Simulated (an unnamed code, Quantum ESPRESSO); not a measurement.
# KCl (Pm-3m): third-order response, part 3 of 3

Which lines does KCl (Pm-3m) show in Raman and infrared spectra?

Quantum ESPRESSO 8.0 development, patched; DFT LDA, scalar-relativistic, plane waves, PseudoDojo norm-conserving pseudopotentials.

So far, mean static dielectric tensor (ions relaxed, fixed cell): step 6 (modes with the sum rule) 7.01. The relaxed cell has a = 3.635 Å (conventional setting).

### Step 8. Sum rules set otherwise: a sum rule for molecules or wires on a crystal

This rule also removes rotations, which suits wires and not a crystal; it is tried to see the harm.

Contents of dynmat.in:

```
&input
   fildyn = 'g.dyn'
   asr = 'one-dim'
   fileig = 'dynmat.eig'
   lperm = .true.
/
```

Run with:

```sh
> dynmat.x -in dynmat.in > dynmat.out
```

The program printed:

```text
[banner, memory and clock lines left out]
Program DYNMAT v.8.0dev

     Reading Dynamical Matrix from file g.dyn
     ...Force constants read
     ...epsilon and Z* read
     ...Raman cross sections read
asr rotation axis in 1D system=    3
     Acoustic Sum Rule: || Z*(ASR) - Z*(orig)|| =    3.127040E-03
     Acoustic Sum Rule: ||dyn(ASR) - dyn(orig)||=    5.224841E-02
     Message from routine dynmat:
     WARNING: the charges keep any dipole. Ignore the strengths of the modes set to zero; with q typed a rigid rotation may get a frequency
     A direction for q was not specified:TO-LO splitting will be absent

     Polarizability (A^3 units)
     multiply by 0.620738 for Clausius-Mossotti correction (not under assume_isolated = 'mt')
         7.008191    0.000000    0.000000
         0.000000    7.008191    0.000000
         0.000000    0.000000    7.008191

     IR activities are in (D/A)^2/amu units

# mode   [cm-1]    [THz]      IR
    1     -0.00   -0.0000    0.4371
    2     -0.00   -0.0000    0.0000
    3     -0.00   -0.0000    0.0210
    4      0.00    0.0000    1.2890
    5    136.25    4.0847    1.7471
    6    136.25    4.0847    1.7471

Electronic dielectric permittivity tensor (relative, adimensional)
         2.832955    0.000000    0.000000
         0.000000    2.832955    0.000000
         0.000000    0.000000    2.832955

 ... with zone-center polar mode contributions
         4.921684    2.088729   -0.000000
         2.088729    4.921684    0.000000
        -0.000000    0.000000    7.010413
```

The program raised no error, yet the settings are not those of a careful run.

The fault: a sum rule for molecules or wires on a crystal; 1 optical mode is projected out to zero frequency, as if it were a rotation, and the static dielectric tensor is spoilt.

For a crystal the rule has to be 'simple' or 'crystal'.

Zone-centre frequencies as printed; negative means imaginary. Modes:

| mode | frequency (cm⁻¹) |
| --- | --- |
| 1 | 0 |
| 2 | 0 |
| 3 | 0 |
| 4 | 0 |
| 5 | 136.2 |
| 6 | 136.2 |

### Step 9. Modes along a direction of q (1 0 0)

A longitudinal polar mode sets up a macroscopic field that stiffens it; the term hangs on the direction from which q goes to zero.

Contents of dynmat.in:

```
&input
   fildyn = 'g.dyn'
   asr = 'simple'
   fileig = 'dynmat.eig'
   q(1) = 1.0
   q(2) = 0.0
   q(3) = 0.0
/
```

Run with:

```sh
> dynmat.x -in dynmat.in > dynmat.out
```

The program printed:

```text
[banner, memory and clock lines left out]
Program DYNMAT v.8.0dev

     Reading Dynamical Matrix from file g.dyn
     ...Force constants read
     ...epsilon and Z* read
     ...Raman cross sections read

     Polarizability (A^3 units)
     multiply by 0.620738 for Clausius-Mossotti correction (not under assume_isolated = 'mt')
         7.008191    0.000000    0.000000
         0.000000    7.008191    0.000000
         0.000000    0.000000    7.008191

     IR activities are in (D/A)^2/amu units

# mode   [cm-1]    [THz]      IR
    1     -0.00   -0.0000    0.0000
    2     -0.00   -0.0000    0.0000
    3      0.00    0.0000    0.0000
    4    136.26    4.0848    1.7471
    5    136.26    4.0848    1.7471
    6    214.34    6.4257    1.7471
```

This step gave:

| Item | Value |
| --- | --- |
| highest mode moved by the LO-TO term | 214.3 cm⁻¹ |

Zone-centre frequencies as printed; negative means imaginary. Modes:

| mode | frequency (cm⁻¹) |
| --- | --- |
| 1 | 0 |
| 2 | 0 |
| 3 | 0 |
| 4 | 136.3 |
| 5 | 136.3 |
| 6 | 214.3 |

The field moves one mode, from 136 to 214 cm⁻¹; the others stay.

### Step 10. A second program

A second program on the same cell, potentials, cutoff and meshes tests the implementation of the phonon response, not its convergence. Its field response is summed in its own way. Its k mesh is centred on Γ.

This step: DFT LDA, scalar-relativistic, plane waves, PseudoDojo norm-conserving pseudopotentials (unnamed code).

Contents of input.yaml:

```yaml
crystal:
  lattice:
    - [3.635420774, 0.0, 0.0]
    - [0.0, 3.635420774, 0.0]
    - [0.0, 0.0, 3.635420774]
  atoms:
    - { symbol: K, position: [0.0, 0.0, 0.0] }
    - { symbol: Cl, position: [0.5, 0.5, 0.5] }
kpoints:
  mp_grid: { grid: [6, 6, 6] }
hamiltonian:
  xc: lda
  pseudopotentials: { kind: nc, accuracy: standard }
scf:
  occupations: { method: fixed }
output:
  eigenvalues: true
basis:
  ecutwfc: 979.61
phonons:
  method: dfpt
  dielectric: true
  rigid_motions: translations
  raman: true
```

Run with:

```sh
> dft run input.yaml --threads 2 --pin off --max-ram 4096MiB --backend cpu --events-out ev --progress --plain --runs-dir out
```

The program printed:

```text
Engine: dft, x86_64-unknown-linux-gnu
Pseudopotentials: kind: nc
Pseudopotential: K, nc, valence charge 9, recommended cutoff 979.609905 eV (normal), K.nc.paw (PseudoDojo's, or run here from an input of PseudoDojo's; its table is named by hamiltonian.pseudopotentials.accuracy)
Pseudopotential: Cl, nc, valence charge 7, recommended cutoff 761.918815 eV (normal), Cl.nc.paw (PseudoDojo's, or run here from an input of PseudoDojo's; its table is named by hamiltonian.pseudopotentials.accuracy)
Functional definition: SPW92
  exchange = slater_x
  correlation = pw_c
Crystal: 2 atoms, lattice volume = 48.047 Å³
Basis set: ecut = 979.61 eV, 3407 PW (Γ), exchange–correlation on 80×80×80 points (8 copies of the dense FFT grid, shifted against one another)
Bands: 12, of which v1, the nominal top of the filled ones, is band 8 counted from 1 (7 counted from 0)
Symmetry: 48 space group operations
k-points: 40 of 216 (irreducible under 8 space group operations, time reversal used)
Non-local potential: K, projectors of the file, l = 0: 2, l = 1: 2, l = 2: 2
Non-local potential: Cl, projectors of the file, l = 0: 2, l = 1: 2, l = 2: 2
Initial density: superposition of atomic densities (chi_scale 0.1, normalization cell, long waves kept (reshape's long-wave potential 0.00 eV rms))
Initial wavefunctions: pseudopotential atomic-orbital guess
Functional: x = slater, c = lda
SCF iter   1: F=—  HF=-1265.266255 eV  |F-HF|=—  |Δ(HF+E_count)|=         —  Δρ=5.40e-2  dr2=2.19e0  ethr=3.10e-3  ⟨swp⟩=6.7  Hψ=3116  notcnv=0  defer=63
preconditioner: auto → none  [insulator: Δε(μ)=3.746 eV  Ē_g=15.015 eV  n_scr=6 (ndim 8)  ℏωp=20.0 eV  f_vac=0.000  ε∞_Penn≈2.8]
SCF iter   2: F=—  HF=-1264.394457 eV  |F-HF|=—  |Δ(HF+E_count)|=   8.72e-1  Δρ=1.40e-2  dr2=1.10e-1  ethr=3.10e-3  ⟨swp⟩=4.0  Hψ=1540  notcnv=0  defer=46
SCF iter   3: F=—  HF=-1264.361195 eV  |F-HF|=—  |Δ(HF+E_count)|=   3.33e-2  Δρ=4.81e-3  dr2=8.78e-3  ethr=6.90e-4  ⟨swp⟩=2.3  Hψ=714  notcnv=0  defer=74
SCF iter   4: F=—  HF=-1264.359981 eV  |F-HF|=—  |Δ(HF+E_count)|=   1.21e-3  Δρ=1.18e-3  dr2=3.80e-4  ethr=5.49e-5  ⟨swp⟩=4.0  Hψ=913  notcnv=0  defer=74
SCF iter   5: F=—  HF=-1264.360024 eV  |F-HF|=—  |Δ(HF+E_count)|=   4.28e-5  Δρ=8.28e-5  dr2=4.56e-6  ethr=2.38e-6  ⟨swp⟩=2.6  Hψ=736  notcnv=0  defer=74
SCF iter   6: F=—  HF=-1264.360020 eV  |F-HF|=—  |Δ(HF+E_count)|=   3.98e-6  Δρ=2.35e-5  dr2=3.39e-7  ethr=2.85e-8  ⟨swp⟩=2.5  Hψ=813  notcnv=0  defer=51
SCF iter   7: F=—  HF=-1264.360020 eV  |F-HF|=—  |Δ(HF+E_count)|=   3.13e-9  Δρ=4.31e-6  dr2=1.08e-8  ethr=2.12e-9  ⟨swp⟩=2.0  Hψ=617  notcnv=0  defer=28
SCF iter   8: F=—  HF=-1264.360020 eV  |F-HF|=—  |Δ(HF+E_count)|=   3.37e-9  Δρ=6.97e-7  dr2=2.31e-10  ethr=6.75e-11  ⟨swp⟩=2.5  Hψ=720  notcnv=0  defer=28
SCF iter   9: F=-1264.360020 eV  HF=-1264.360020 eV  |F-HF|=1.36e-12  |Δ(HF+E_count)|=  4.89e-11  Δρ=7.80e-8  dr2=1.92e-12  ethr=1.00e-12  ⟨swp⟩=12.8  Hψ=4493  notcnv=0
SCF 1 converged in 9 iterations: F = -1264.360020 eV  dr2 = 1.92e-12
DFPT response loops at Γ: preconditioner auto → none (the input reference at scf.mixing.eps_inf says where Resta's filter doesn't serve); β = 0.50; Broyden in place of MSR1
── the response to a field inside a basis, on 8×8×8 k-points: an SCF that follows is theirs, and a resumed run solves both again ──
Bands: 9, of which v1, the nominal top of the filled ones, is band 8 counted from 1 (7 counted from 0)
k-points: 20 of 512
Initial density: handed on by an earlier stage of this run
Initial wavefunctions: pseudopotential atomic-orbital guess (no wavefunctions were taken with the density)
Eigensolver: Dense (20 Hₖ)
SCF iter   1: F=—  HF=-1264.358818 eV  |F-HF|=—  |Δ(HF+E_count)|=         —  Δρ=6.70e-5  dr2=1.88e-7  ethr=1.00e-1
preconditioner: auto → none  [insulator: Δε(μ)=5.574 eV  Ē_g=14.164 eV  n_scr=6 (ndim 8)  ℏωp=20.0 eV  f_vac=0.000  ε∞_Penn≈3.0]
SCF iter   2: F=—  HF=-1264.358819 eV  |F-HF|=—  |Δ(HF+E_count)|=   2.18e-7  Δρ=3.36e-5  dr2=4.07e-8  ethr=1.17e-9
SCF iter   3: F=—  HF=-1264.358819 eV  |F-HF|=—  |Δ(HF+E_count)|=   7.71e-8  Δρ=5.35e-6  dr2=6.06e-9  ethr=2.54e-10
SCF iter   4: F=-1264.358819 eV  HF=-1264.358819 eV  |F-HF|=6.82e-13  |Δ(HF+E_count)|=  4.37e-10  Δρ=1.22e-7  dr2=1.92e-12  ethr=3.79e-11
SCF 1 converged in 4 iterations: F = -1264.358819 eV  dr2 = 1.92e-12
DFPT response loops at Γ: mixed as the last ones told, above
DFPT response loops at Γ: mixed as the last ones told, above
SCF converged after 9 iterations
Free energy (F): -1264.360020 eV
Harris-Foulkes:  -1264.360020 eV  (|F-HF|=1.36e-12)
Internal energy: -1264.360020 eV  (E = F + TS)
E sigma→0 (E₀):  -1264.360020 eV
Fermi energy:    3.364110 eV
--- Per-component energies (eV) ---
  E_band       = -99.537734
  E_kinetic    = 432.628974
  E_local      = -863.737500  (includes V_loc(G=0)·N_el)
  E_nonlocal   = 178.345495
  E_hartree    = 211.234157
  E_xc         = -292.225401
  E_vxc        = -269.243049  (∫ρ·V_xc dr)
  E_ewald      = -930.605745
  E_smearing   = -0.000000  (= −TS)
  E_closure    = -0.000000  (closes the sum)
  Σ components = -1264.360020   (vs F -1264.360020, Δ=0.00e0)
--- Band table (eV; the first three rows and the last of 40) ---
  k-point 0: bands = [... 4 lower, -7.6759, 3.1257, 3.1257, 3.1257, 8.4891, 9.3909, 9.3909, 14.1747]
  k-point 1: bands = [... 4 lower, -7.6357, 2.4691, 3.1086, 3.1086, 9.1877, 9.6502, 10.1419, 14.0817]
  k-point 2: bands = [... 4 lower, -7.5346, 1.4587, 3.0720, 3.0720, 10.3692, 10.5589, 11.6287, 14.0585]
  k-point 39: bands = [... 4 lower, -7.9618, 1.5514, 1.5514, 1.5514, 12.3027, 12.3027, 12.3027, 13.7466]
--- Phonons (Γ-DFPT): 2 representative perturbations + reference, on 40 of 216 k-points (Σ response iterations 6) ---
  k mesh reduced under 8 symmetry operations, with k and −k counted as one. Each operation leaves every solved perturbation unchanged. A smaller set is not considered because the run solves the response to a homogeneous field
  ASR residual: 1.916e-4 → 0.000e0 eV/Å²; symmetrization residual: 1.464e-6 eV/Å²
  ASR residual per site (eV/Å²): 1.92e-4 1.14e-4
  Γ frequencies (cm⁻¹): 0.00 0.00 0.00 136.25 136.25 136.25
  ε∞ (high-frequency dielectric tensor):
        2.828287    -0.000000     0.000000
       -0.000000     2.828287     0.000000
        0.000000     0.000000     2.828287
  ε⁰ (static dielectric tensor: ions relaxed, cell fixed):
        6.995170    -0.000000    -0.000000
       -0.000000     6.995170     0.000000
       -0.000000     0.000000     6.995170
  ε⁰ − ε∞ (ionic part):
        4.166883    -0.000000    -0.000000
       -0.000000     4.166883     0.000000
       -0.000000     0.000000     4.166883
  softest optical mode at Γ: 136.25 cm⁻¹; the repairs (sum rule, projections) moved no ω² at Γ by more than (1.18 cm⁻¹)²
  Born effective charges Z* (e; rows j = field, columns β = displacement):
    site 0:
         1.18501   -0.00000    0.00000
        -0.00000    1.18501    0.00000
         0.00000    0.00000    1.18501
    site 1:
        -1.18501    0.00000    0.00000
         0.00000   -1.18501    0.00000
         0.00000    0.00000   -1.18501
  Z* charge neutrality: 5.391e-4 e pre-enforcement
  solved inside a basis spanned on kpoints, on 8×8×8 k-points: ε∞ is read to err by 5.7e-3, Z* by 9.8e-3 e (field_mesh: kpoints solves on kpoints); Z* is corrected for what the basis lacks
  Raman tensors (in the event stream and the table raman_tensors.tsv): an entry may err by 4.8e-4 Å², one of the second-order susceptibility by 4.4e-20 pm/V (basis, points and sum rule); their sum over the sites missed zero by 5.365e-21 Å² ahead of its enforcement
  optical modes at Γ without the LO–TO term, one row a degenerate level:
      ω (cm⁻¹)  modes    IR ((D/Å)²/amu)  static Raman (Å⁴/amu)  depolarisation
        136.25      3             5.2274                 0.0000               —
  optical modes at Γ + LO–TO along q̂ = [1.0000, 0.0000, 0.0000]:
      ω (cm⁻¹)  modes    IR ((D/Å)²/amu)  static Raman (Å⁴/amu)  depolarisation
        136.25      2             3.4850                 0.0000               —
        214.27      1             1.7425                 0.0000               —
  optical modes at Γ + LO–TO along q̂ = [0.0000, 1.0000, 0.0000]:
      ω (cm⁻¹)  modes    IR ((D/Å)²/amu)  static Raman (Å⁴/amu)  depolarisation
        136.25      2             3.4850                 0.0000               —
        214.27      1             1.7425                 0.0000               —
  optical modes at Γ + LO–TO along q̂ = [0.0000, 0.0000, 1.0000]:
      ω (cm⁻¹)  modes    IR ((D/Å)²/amu)  static Raman (Å⁴/amu)  depolarisation
        136.25      2             3.4850                 0.0000               —
        214.27      1             1.7425                 0.0000               —
```

The job ended after 61 s (2 threads; peak memory 0.72 GiB; 2 min of CPU time).

Numbers from this step:

| Quantity | Value |
| --- | --- |
| sum-rule residual before enforcement | 1.92e-4 eV/Å² |
| miss of the charge sum rule | 5.39e-4 e |
| estimated error of the dielectric tensor | 0.005741 |
| estimated error of the Born charges | 0.009767 e |
| mean high-frequency dielectric constant | 2.828 |
| largest Born charge in size (third of the trace) | 1.185 e |
| mean static dielectric constant | 6.995 |

Transverse modes. Lines of the infrared spectrum (strongest = 100):

| position (cm⁻¹) | label | IR intensity ((D/Å)²/amu), degenerate modes summed, relative |
| --- | --- | --- |
| 136 | T1u | 100 |

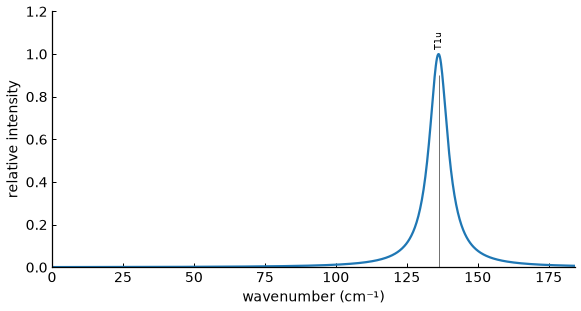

The infrared spectrum, broadened with Lorentzians of width 8 cm⁻¹; bars mark the lines.

### Step 11. The two compared: QE PseudoDojo and the unnamed code, PseudoDojo

Worked out from the results:

```
root-mean-square difference : 0.01 cm⁻¹
largest difference          : 0.01 cm⁻¹
```

Frequencies side by side, by row:

| q (reciprocal lattice) | mode | QE PseudoDojo (cm⁻¹) | unnamed code, PseudoDojo (cm⁻¹) |
| --- | --- | --- | --- |
| 0 0 0 | 1 | 0 | 0 |
| 0 0 0 | 2 | 0 | 0 |
| 0 0 0 | 3 | 0 | 0 |
| 0 0 0 | 4 | 136.3 | 136.2 |
| 0 0 0 | 5 | 136.3 | 136.2 |
| 0 0 0 | 6 | 136.3 | 136.2 |

The two runs side by side. Further quantities:

| quantity | QE PseudoDojo | unnamed code, PseudoDojo |
| --- | --- | --- |
| mean ε∞ | 2.833 | 2.828 |
| largest Born charge in size (e; the first before, the second after the charge sum rule) | 1.188 | 1.185 |
| summed IR intensity ((D/Å)²/amu) | 5.241 | 5.227 |

At the zone centre the largest difference (acoustic modes at Γ apart) is 0.007 % of the highest mode.

### Step 12. Summary of results

| Item | Value |
| --- | --- |
| space group after relaxation | Pm-3m |
| volume per atom | 24.0 Å³ |
| gap on the k-mesh | 5.12 eV |
| highest optical zone-centre mode (no LO-TO term) | 136.3 cm⁻¹ |
| highest mode moved by the LO-TO term | 214.3 cm⁻¹ |
| mean high-frequency dielectric constant | 2.83 |
| largest Born charge in size (third of the trace) | 1.19 e |
| mean static dielectric constant | 7.01 |
| imaginary optical modes at the zone centre (no q mesh in this session) | none |
| largest difference from the unnamed code, PseudoDojo | 0.01 cm⁻¹ |

In words: No mode is Raman active in this structure; the strongest infrared line lies at 136 cm⁻¹. At the LDA level the optical modes of KCl (Pm-3m) at the zone centre (no LO-TO term) lie at 136 cm⁻¹. Along the directions run, the highest mode that the macroscopic field moves lies at 214 cm⁻¹. Lattice motion raises the mean dielectric constant from 2.833 to 7.010. The Born charge of Cl is -1.188 e against a formal charge of -1, somewhat above it. The Lyddane-Sachs-Teller relation holds: (ωLO/ωTO)² is 2.47 and ε₀/ε∞ is 2.47. QE PseudoDojo and the unnamed code, PseudoDojo agree to 0.01 cm⁻¹ (0.007 % of the highest mode compared) on all solved modes but the acoustic ones at Γ, without the LO-TO term. These are harmonic frequencies at zero temperature: anharmonic shifts and linewidths and thermal expansion are left out. The build is a development version in which the Raman tensors of release 7.5 are mended; dynmat.x leaves out the electro-optic term of LO lines. The structure comes from a database and need not be the phase that is stable at ambient conditions.

[Host names and launcher messages were left out of these logs when they were recorded.]

[Logs are printed without paths, hosts, clocks, repeated set-up lines and the standing remarks that a program may print on its own settings, such as how far it seeks lower states.]

[Hosts, paths, dates, database ids (printed as entryN), source tags and the programs' standing remarks are cut or masked in the printed files.]
